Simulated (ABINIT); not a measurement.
# PbI2 (P-3m1): G0W0 with ABINIT, start to end, part 2 of 3

Aim: the G0W0 gap of PbI2 (P-3m1) on PBE, step by step.

ABINIT 10.8.3; PBE and many-body steps on it, plane waves. Known limits of the many-body steps: not at the basis limit; no spin-orbit coupling; coarse k mesh.

So far. Step 2 (Ground state): The gap is direct, at (0.000, 0.000, 0.500).

### Step 3. Bands along the symmetry lines

Level of this step: DFT, PBE, plane waves, norm-conserving pseudopotentials (ABINIT).

Levels along a band path, at the cheap level, show where the edges lie and whether the meshes to come will hold them.

Input file run.abi:

```
acell 3*1.0 Angstrom
rprim 
  4.554999999978 0.000000000005 0.000000000000
  -2.277499999993 3.944745714217 0.000000000000
  0.000000000000 0.000000000000 6.977000000000
ntypat 2
znucl 82 53
natom 3
typat 1 2 2
xred 
  0.000000000000 0.000000000000 0.000000000000
  0.333333333333 0.666666666667 0.265000000000
  0.666666666667 0.333333333333 0.735000000000
pp_dirpath "pseudos"
pseudos "Pb.upf, I.upf"
ecut 34
iscf -2
irdden 1
kptopt 0
nkpt 39
kpt 
  0.00000000 0.00000000 0.00000000
  0.12500000 0.00000000 0.00000000
  0.25000000 0.00000000 0.00000000
  0.37500000 0.00000000 0.00000000
  0.50000000 0.00000000 0.00000000
  0.45833333 0.08333333 0.00000000
  0.41666666 0.16666666 0.00000000
  0.37500000 0.25000000 0.00000000
  0.33333333 0.33333333 0.00000000
  0.25000000 0.25000000 0.00000000
  0.16666666 0.16666666 0.00000000
  0.08333333 0.08333333 0.00000000
  0.00000000 0.00000000 0.00000000
  0.00000000 0.00000000 0.12500000
  0.00000000 0.00000000 0.25000000
  0.00000000 0.00000000 0.37500000
  0.00000000 0.00000000 0.50000000
  0.12500000 0.00000000 0.50000000
  0.25000000 0.00000000 0.50000000
  0.37500000 0.00000000 0.50000000
  0.50000000 0.00000000 0.50000000
  0.45833333 0.08333333 0.50000000
  0.41666666 0.16666666 0.50000000
  0.37500000 0.25000000 0.50000000
  0.33333333 0.33333333 0.50000000
  0.25000000 0.25000000 0.50000000
  0.16666666 0.16666666 0.50000000
  0.08333333 0.08333333 0.50000000
  0.00000000 0.00000000 0.50000000
  0.50000000 0.00000000 0.50000000
  0.50000000 0.00000000 0.37500000
  0.50000000 0.00000000 0.25000000
  0.50000000 0.00000000 0.12500000
  0.50000000 -0.00000000 0.00000000
  0.33333333 0.33333333 0.50000000
  0.33333333 0.33333333 0.37500000
  0.33333333 0.33333333 0.25000000
  0.33333333 0.33333333 0.12500000
  0.33333333 0.33333333 0.00000000
istwfk *1
nband 43
nbdbuf 2
tolwfr 1e-08
nstep 40
prtwf 0
prtvol 0
indata_prefix "in"
outdata_prefix "out"
tmpdata_prefix "tmp"
```

Command:

```sh
> OMP_NUM_THREADS=1 mpirun -n 4 abinit run.abi > log
```

Numbers of over 12 decimals in the logs are rounded to 6 here.

The program printed:

```text
.Version 10.8.3 of ABINIT. v10.8.2 released Aug 2026.

 Symmetries : space group P-3 m 1 (#164); Bravais hP (primitive hexag.)
[... echo of the input left out ...]
== DATASET  1 ==================================================================
-   mpi_nproc: 4, omp_nthreads: 1 (-1 if OMP is not activated)

--- !DatasetInfo
iteration_state: {dtset: 1, }
dimensions: {natom: 3, nkpt: 39, mband: 43, nsppol: 1, nspinor: 1, nspden: 1, mpw: 8051, }
cutoff_energies: {ecut:  34.0, pawecutdg:  -1.0, }
electrons: {nelect:   7.20000000E+01, charge:   0.00000000E+00, occopt:   1.00000000E+00, tsmear:   1.00000000E-02, }

 Real(R)+Recip(G) space primitive vectors, cartesian coordinates (Bohr,Bohr^-1):
 R(1)=  8.6077025  0.0000000  0.0000000  G(1)=  0.1161750  0.0670737  0.0000000
 R(2)= -4.3038513  7.4544890  0.0000000  G(2)=  0.0000000  0.1341474  0.0000000
 R(3)=  0.0000000  0.0000000 13.1846192  G(3)=  0.0000000  0.0000000  0.0758460
 Unit cell volume ucvol=  8.4600459E+02 bohr^3
 Angles (23,13,12)=  9.00000000E+01  9.00000000E+01  1.20000000E+02 degrees

 getcut: wavevector=  0.0000  0.0000  0.0000  ngfft=  48  48  72
         ecut(hartree)=     34.000   => boxcut(ratio)=   2.08046

--- Pseudopotential description ------------------------------------------------
- Pb Generated using ONCVPSP code by D. R. Hamann
- 82.00000  22.00000  220131                  znucl, zion, pspdat
12 -101130 3 -1 1692                          pspcod,pspxc,lmax,lloc,mmax
     nproj     2     2     2     1
  pspatm : epsatm=   27.21822286
         --- l  ekb(1:nproj) -->
             0   15.655587    1.914583
             1    7.187683    1.168328
             2    3.424574    0.432546
             3    9.337611
 pspatm: atomic psp has been read  and splines computed

- I Generated using ONCVPSP code by D. R. Hamann
- 53.00000  25.00000  220131                  znucl, zion, pspdat
12 -101130 3 -1 1188                          pspcod,pspxc,lmax,lloc,mmax
     nproj     2     2     2     2
  pspatm : epsatm=   25.72445091
         --- l  ekb(1:nproj) -->
[...]
pspatm: atomic psp has been read  and splines computed

--------------------------------------------------------------------------------

================================================================================
 prteigrs : about to open file out_EIG
 Non-SCF case, kpt    1 (  0.00000  0.00000  0.00000), residuals and eigenvalues=
  8.42E-09  7.66E-09  6.80E-09  2.51E-09  5.58E-09  3.16E-09  7.14E-09  3.06E-09
  5.77E-09  5.05E-09  3.40E-09  6.49E-09  7.05E-09  3.28E-09  4.11E-09  2.04E-09
  3.14E-09  1.74E-09  3.01E-09  6.95E-09  1.51E-09  8.29E-09  6.05E-09  8.35E-09
[...]
-6.2912E+00 -6.2912E+00 -4.9634E+00 -4.3330E+00 -4.3329E+00 -4.3326E+00
 -4.3326E+00 -4.3326E+00 -4.3326E+00 -2.8208E+00 -2.8205E+00 -2.8205E+00
 -1.4621E+00 -1.4620E+00 -1.4620E+00 -1.4608E+00 -1.4608E+00 -1.4605E+00
[...]
4.4206E-01
 Non-SCF case, kpt    3 (  0.25000  0.00000  0.00000), residuals and eigenvalues=
[...]
4.5211E-01
[...]
Non-SCF case, kpt   38 (  0.33333  0.33333  0.12500), residuals and eigenvalues=
[...]
4.8591E-01
 Non-SCF case, kpt   39 (  0.33333  0.33333  0.00000), residuals and eigenvalues=
[...]
5.3366E-02  5.3366E-02  6.0823E-02  8.6484E-02  8.6484E-02  1.2056E-01
  3.0447E-01  3.0447E-01  3.1484E-01  3.8341E-01  4.1125E-01  4.1125E-01
  4.8422E-01

--- !ResultsGS
iteration_state: {dtset: 1, }
comment   : Summary of ground state results
lattice_vectors:
- [  8.6077025,   0.0000000,   0.0000000, ]
- [ -4.3038513,   7.4544890,   0.0000000, ]
- [  0.0000000,   0.0000000,  13.1846192, ]
lattice_lengths: [   8.60770,    8.60770,   13.18462, ]
lattice_angles: [ 90.000,  90.000, 120.000, ] # degrees, (23, 13, 12)
lattice_volume:   8.4600459E+02
convergence: {deltae:  0.000E+00, res2:  0.000E+00, residm:  9.955E-09, diffor:  0.000E+00, }
etotal    :  -8.34903202E+02
entropy   :   0.00000000E+00
fermie    :   1.45742009E-01
cartesian_stress_tensor: null
pressure_GPa: null
xred      :
- [  0.0000E+00,   0.0000E+00,   0.0000E+00, Pb]
- [  3.3333E-01,   6.6667E-01,   2.6500E-01,  I]
- [  6.6667E-01,   3.3333E-01,   7.3500E-01,  I]
cartesian_forces: null
force_length_stats: {min: null, max: null, mean: null, }

 Integrated electronic density in atomic spheres:
 ------------------------------------------------
 Atom  Sphere_radius  Integrated_density
[...]
================================================================================

 ----iterations are completed or convergence reached----

 Mean square residual over all n,k,spin=   49.701E-10; max=  99.547E-10
 reduced coordinates (array xred) for    3 atoms
[...]
cartesian coordinates (angstrom) at end:
    1      0.000000     0.000000     0.000000
    2     -2.67e-12     2.629830     1.848905
    3      2.277500     1.314915     5.128095
 length scales=  1.889726125908  1.889726125908  1.889726125908 bohr
              =  1.000000000000  1.000000000000  1.000000000000 angstroms
 prteigrs : about to open file out_EIG
 Eigenvalues (hartree) for nkpt=  39  k points:
 kpt#   1, nband= 43, wtk=  1.00000, kpt=  0.0000  0.0000  0.0000 (reduced coord)
[...]
kpt#   2, nband= 43, wtk=  1.00000, kpt=  0.1250  0.0000  0.0000 (reduced coord)
[...]
kpt#   3, nband= 43, wtk=  1.00000, kpt=  0.2500  0.0000  0.0000 (reduced coord)
[...]
kpt#  38, nband= 43, wtk=  1.00000, kpt=  0.3333  0.3333  0.1250 (reduced coord)
[...]
0.41404    0.41404    0.48591
 kpt#  39, nband= 43, wtk=  1.00000, kpt=  0.3333  0.3333  0.0000 (reduced coord)
[...]
-0.44584   -0.44578   -0.44578   -0.27386   -0.27386   -0.12944    0.05337    0.05337
   0.06082    0.08648    0.08648    0.12056    0.30447    0.30447    0.31484    0.38341
   0.41125    0.41125    0.48422

== END DATASET(S) ==============================================================
================================================================================

 -outvars: echo values of variables after computation  --------
            nband          43
             nkpt          39
          spgroup         164
 [... the other variables as echoed above ...]

 Calculation completed.
```

Wall time 73 s (4 MPI ranks of Arm Neoverse V1, shared host); peak memory 0.51 GiB.

This step gave:

```
gap                        : 2.234 eV
k of the valence top       : 0, 0, 0.5
k of the conduction bottom : 0, 0, 0.5
least direct gap           : 2.234 eV
```

The gap is 2.234 eV, as in the run before at this level.

The electronic bands at the labelled points (eV, zero at the top of the highest filled band):

```csv
point,band 33,band 34,band 35,band 36,band 37,band 38,band 39,band 40
Γ,-1.02,-0.93,-0.93,-0.71,2.48,3.38,3.38,6.42
M,-2.08,-1.56,-0.77,-0.38,2.89,3.72,4.76,5.13
K,-2.31,-1.61,-1.61,-0.69,4.32,4.32,4.60,6.47
Γ,-1.02,-0.93,-0.93,-0.71,2.48,3.38,3.38,6.42
A,-1.15,-0.75,-0.75,0.00,2.23,3.20,3.20,6.47
L,-1.73,-1.34,-1.14,-0.66,3.25,3.77,4.17,5.86
H,-2.66,-0.77,-0.77,-0.08,3.39,3.39,4.19,7.10
A,-1.15,-0.75,-0.75,0.00,2.23,3.20,3.20,6.47
jump to L,-1.73,-1.34,-1.14,-0.66,3.25,3.77,4.17,5.86
M,-2.08,-1.56,-0.77,-0.38,2.89,3.72,4.76,5.13
jump to H,-2.66,-0.77,-0.77,-0.08,3.39,3.39,4.19,7.10
K,-2.31,-1.61,-1.61,-0.69,4.32,4.32,4.60,6.47
```

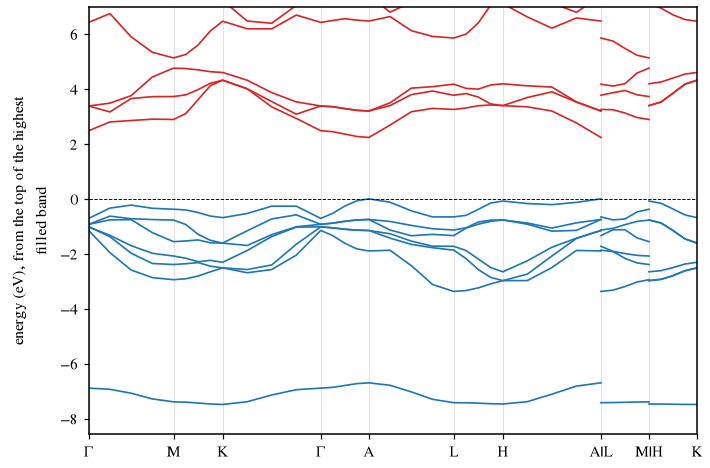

Electronic bands along the path; lines of filled and empty bands in two colours.

### Step 4. Empty states on the mesh, 3×3×2 mesh, 352 bands

The sums over transitions need many empty states on a uniform mesh; this step solves for them.

Input file run.abi:

```
acell 3*1.0 Angstrom
rprim 
  4.554999999978 0.000000000005 0.000000000000
  -2.277499999993 3.944745714217 0.000000000000
  0.000000000000 0.000000000000 6.977000000000
ntypat 2
znucl 82 53
natom 3
typat 1 2 2
xred 
  0.000000000000 0.000000000000 0.000000000000
  0.333333333333 0.666666666667 0.265000000000
  0.666666666667 0.333333333333 0.735000000000
pp_dirpath "pseudos"
pseudos "Pb.upf, I.upf"
ecut 34
ngkpt 3 3 2
nshiftk 1
shiftk 0 0 0
kptopt 1
chksymbreak 0
iscf -2
irdden 1
istwfk *1
nband 352
nbdbuf 32
tolwfr 1e-09
nstep 60
prtvol 0
indata_prefix "in"
outdata_prefix "out"
tmpdata_prefix "tmp"
```

The program printed:

```text
.Version 10.8.3 of ABINIT. v10.8.2 released Aug 2026.

 Symmetries : space group P-3 m 1 (#164); Bravais hP (primitive hexag.)
[... echo of the input left out ...]
== DATASET  1 ==================================================================
-   mpi_nproc: 4, omp_nthreads: 1 (-1 if OMP is not activated)

--- !DatasetInfo
iteration_state: {dtset: 1, }
dimensions: {natom: 3, nkpt: 6, mband: 352, nsppol: 1, nspinor: 1, nspden: 1, mpw: 8051, }
cutoff_energies: {ecut:  34.0, pawecutdg:  -1.0, }
electrons: {nelect:   7.20000000E+01, charge:   0.00000000E+00, occopt:   1.00000000E+00, tsmear:   1.00000000E-02, }

 Real(R)+Recip(G) space primitive vectors, cartesian coordinates (Bohr,Bohr^-1):
 R(1)=  8.6077025  0.0000000  0.0000000  G(1)=  0.1161750  0.0670737  0.0000000
 R(2)= -4.3038513  7.4544890  0.0000000  G(2)=  0.0000000  0.1341474  0.0000000
 R(3)=  0.0000000  0.0000000 13.1846192  G(3)=  0.0000000  0.0000000  0.0758460
 Unit cell volume ucvol=  8.4600459E+02 bohr^3
 Angles (23,13,12)=  9.00000000E+01  9.00000000E+01  1.20000000E+02 degrees

 getcut: wavevector=  0.0000  0.0000  0.0000  ngfft=  48  48  72
         ecut(hartree)=     34.000   => boxcut(ratio)=   2.08046

--- Pseudopotential description ------------------------------------------------
- Pb Generated using ONCVPSP code by D. R. Hamann
- 82.00000  22.00000  220131                  znucl, zion, pspdat
12 -101130 3 -1 1692                          pspcod,pspxc,lmax,lloc,mmax
     nproj     2     2     2     1
  pspatm : epsatm=   27.21822286
         --- l  ekb(1:nproj) -->
             0   15.655587    1.914583
             1    7.187683    1.168328
             2    3.424574    0.432546
             3    9.337611
 pspatm: atomic psp has been read  and splines computed

- I Generated using ONCVPSP code by D. R. Hamann
- 53.00000  25.00000  220131                  znucl, zion, pspdat
12 -101130 3 -1 1188                          pspcod,pspxc,lmax,lloc,mmax
     nproj     2     2     2     2
  pspatm : epsatm=   25.72445091
         --- l  ekb(1:nproj) -->
[...]
pspatm: atomic psp has been read  and splines computed

--------------------------------------------------------------------------------

================================================================================
 prteigrs : about to open file out_EIG
 Non-SCF case, kpt    1 (  0.00000  0.00000  0.00000), residuals and eigenvalues=
  1.46E-10  1.50E-10  2.25E-10  8.46E-10  8.41E-10  6.89E-10  8.42E-10  6.32E-10
  9.26E-10  7.55E-10  2.98E-10  4.20E-10  5.08E-10  6.83E-11  4.96E-10  5.99E-10
  5.71E-10  7.65E-10  7.09E-10  5.45E-10  1.51E-10  4.38E-10  1.72E-10  1.61E-10
[...]
-6.2912E+00 -6.2912E+00 -4.9634E+00 -4.3330E+00 -4.3329E+00 -4.3326E+00
 -4.3326E+00 -4.3326E+00 -4.3326E+00 -2.8208E+00 -2.8205E+00 -2.8205E+00
 -1.4621E+00 -1.4620E+00 -1.4620E+00 -1.4608E+00 -1.4608E+00 -1.4605E+00
[...]
3.6477E+00  3.6477E+00  3.6649E+00  3.6780E+00  3.6780E+00  3.7333E+00
  3.7333E+00  3.7442E+00  3.7617E+00  3.7618E+00  3.7660E+00  3.7660E+00
  3.7675E+00  3.7935E+00  3.8208E+00  3.8269E+00
 prteigrs : prtvol=0 or 1, do not print more k-points.

--- !ResultsGS
iteration_state: {dtset: 1, }
comment   : Summary of ground state results
lattice_vectors:
- [  8.6077025,   0.0000000,   0.0000000, ]
- [ -4.3038513,   7.4544890,   0.0000000, ]
- [  0.0000000,   0.0000000,  13.1846192, ]
lattice_lengths: [   8.60770,    8.60770,   13.18462, ]
lattice_angles: [ 90.000,  90.000, 120.000, ] # degrees, (23, 13, 12)
lattice_volume:   8.4600459E+02
convergence: {deltae:  0.000E+00, res2:  0.000E+00, residm:  9.987E-10, diffor:  0.000E+00, }
etotal    :  -8.34903202E+02
entropy   :   0.00000000E+00
fermie    :   1.45742009E-01
cartesian_stress_tensor: null
pressure_GPa: null
xred      :
- [  0.0000E+00,   0.0000E+00,   0.0000E+00, Pb]
- [  3.3333E-01,   6.6667E-01,   2.6500E-01,  I]
- [  6.6667E-01,   3.3333E-01,   7.3500E-01,  I]
cartesian_forces: null
force_length_stats: {min: null, max: null, mean: null, }

 Integrated electronic density in atomic spheres:
 ------------------------------------------------
 Atom  Sphere_radius  Integrated_density
[...]
================================================================================

 ----iterations are completed or convergence reached----

 Mean square residual over all n,k,spin=   44.326E-11; max=  99.865E-11
 reduced coordinates (array xred) for    3 atoms
[...]
0.333333333333      0.666666666667      0.265000000000
       0.666666666667      0.333333333333      0.735000000000

 cartesian coordinates (angstrom) at end:
    1      0.000000     0.000000     0.000000
    2     -2.67e-12     2.629830     1.848905
    3      2.277500     1.314915     5.128095
 length scales=  1.889726125908  1.889726125908  1.889726125908 bohr
              =  1.000000000000  1.000000000000  1.000000000000 angstroms
 prteigrs : about to open file out_EIG
 Eigenvalues (hartree) for nkpt=   6  k points:
 kpt#   1, nband=352, wtk=  0.05556, kpt=  0.0000  0.0000  0.0000 (reduced coord)
[...]
3.64768    3.64768    3.66493    3.67799    3.67799    3.73331    3.73331    3.74423
   3.76175    3.76175    3.76599    3.76601    3.76748    3.79349    3.82084    3.82693
 prteigrs : prtvol=0 or 1, do not print more k-points.

== END DATASET(S) ==============================================================
================================================================================

 -outvars: echo values of variables after computation  --------
            nband         352
             nkpt           6
          spgroup         164
 [... the other variables as echoed above ...]

 Calculation completed.
```

Run time: 6.2 min. Hardware: 4 MPI ranks; peak memory 0.6 GiB; 25 min of CPU time.

Numbers from this step:

```yaml
gap: 2.234 eV
k_of_the_valence_top: 0, 0, 0.5
k_of_the_conduction_bottom: 0, 0, 0.5
least_direct_gap: 2.234 eV
k_points_computed: 6
lowest_point_of_the_top_converged_band_above_the_valence_top: 90.5715 eV
```

On this mesh the gap is 2.234 eV.

### Step 5. Screening, 3×3×2 mesh, 320 bands, screening to 163.3 eV

The RPA dielectric matrix is built and inverted for each q.

This step: RPA screening on PBE, plane waves, norm-conserving pseudopotentials.

Edit run.abi of step 4 so:

```diff
@@ -21,10 +21,11 @@
 chksymbreak 0
-iscf -2
-irdden 1
 istwfk *1
-nband 352
-nbdbuf 32
-tolwfr 1e-09
-nstep 60
-prtvol 0
+occopt 1
+irdwfk 1
+optdriver 3
+nband 320
+ecuteps 6
+inclvkb 2
+awtr 1
+symchi 1
 indata_prefix "in"
```

The program printed:

```text
.Version 10.8.3 of ABINIT. v10.8.2 released Aug 2026.

 Symmetries : space group P-3 m 1 (#164); Bravais hP (primitive hexag.)
[... echo of the input left out ...]
== DATASET  1 ==================================================================
-   mpi_nproc: 4, omp_nthreads: 1 (-1 if OMP is not activated)

--- !DatasetInfo
iteration_state: {dtset: 1, }
dimensions: {natom: 3, nkpt: 6, mband: 320, nsppol: 1, nspinor: 1, nspden: 1, mpw: 8051, }
cutoff_energies: {ecut:  34.0, pawecutdg:  -1.0, }
electrons: {nelect:   7.20000000E+01, charge:   0.00000000E+00, occopt:   1.00000000E+00, tsmear:   1.00000000E-02, }

 SCREENING: Calculation of the susceptibility and dielectric matrices

 Based on a program developped by R.W. Godby, V. Olevano, G. Onida, and L. Reining.
 Incorporated in ABINIT by V. Olevano, G.-M. Rignanese, and M. Torrent.
.Using double precision arithmetic ; gwpc =  8

[... cell and pseudopotentials left out ...]
--------------------------------------------------------------------------------

 ==== K-mesh for the wavefunctions ====
 Number of points in the irreducible wedge :     6
[... list of points left out ...]
 Together with 12 symmetry operations and time-reversal symmetry
 yields    18 points in the full Brillouin Zone.

 ==== Q-mesh for the screening function ====
 Number of points in the irreducible wedge :     6
[... list of points left out ...]
 Together with 12 symmetry operations and time-reversal symmetry
 yields    18 points in the full Brillouin Zone.

 setmesh: FFT mesh size selected  =    27x   27x   50
          total number of points  =        36450

 vcoul_init : cutoff-mode = AUXILIARY_FUNCTION
 q-points for optical limit:   1
     1)      0.000010    0.000020    0.000030

- screening: taking advantage of time-reversal symmetry
- Maximum band index for partially occupied states nbvw = 36
- Remaining bands to be divided among processors   nbcw = 284
- Number of bands treated by each node ~71

 Number of electrons calculated from density =   72.0000; Expected =   72.0000
 average of density, n =  0.085106
 r_s =    1.4103
 omega_plasma =   28.1407 [eV]

 calculating chi0 at frequencies [eV] :
  1    0.000000E+00    0.000000E+00
  2    0.000000E+00    2.814074E+01

--------------------------------------------------------------------------------
  q-point number  1        q = ( 0.000000, 0.000000, 0.000000) [r.l.u.]
--------------------------------------------------------------------------------
[... chi0 elements left out ...]
 For q-point:  0.000010 0.000020 0.000030
  dielectric constant =   6.0896
  dielectric constant without local fields =   7.5597

  Average fulfillment of the sum rule on Im[epsilon] for q-point    1 :     74.42  [%]
[... wings left out ...]
  q-point number  2        q = ( 0.333333, 0.000000, 0.000000) [r.l.u.]
--------------------------------------------------------------------------------
[... chi0 elements left out ...]
  Average fulfillment of the sum rule on Im[epsilon] for q-point    2 :     77.85  [%]

 [... 4 further q-points ...]
```

Wall time 5 min (4 MPI ranks); peak memory 2.2 GiB.

This step gave:

| Property | Result |
| --- | --- |
| ε∞ with local fields, on this mesh, along the program's q direction | 6.090 |
| the same without local fields | 7.560 |
| plasma frequency | 28.14 eV |
| plane waves in the screening matrix | 591 |

Local fields lower ε∞ by 19 %. On a Γ-centred mesh this coarse the value itself is usually too large, while a short band sum pulls it down.

(Continued in part 3 of 3.)

[Paths, hosts, dates, memory and timing lines, banners, echoed tables and standing remarks are left out of the program output.]

[Logs are printed without paths, hosts, clocks, repeated set-up lines and the standing remarks that a program may print on its own settings, such as how far it seeks lower states.]

[Runs of the session that timed out or met a known fault of the program may be left out.]

[Hosts, paths, dates, database ids (printed as entryN), source tags and the programs' standing remarks are cut or masked in the printed files.]

[G0W0 gaps are taken among the corrected bands and points alone; a level outside them can change the order at an edge.]

[Where the unnamed code stands beside ABINIT at settings called matched, ABINIT's density can come from a denser mesh and the files from another edition; pairs whose starting gaps differed by over 0.03 eV were left out, so agreement reads better than it is.]
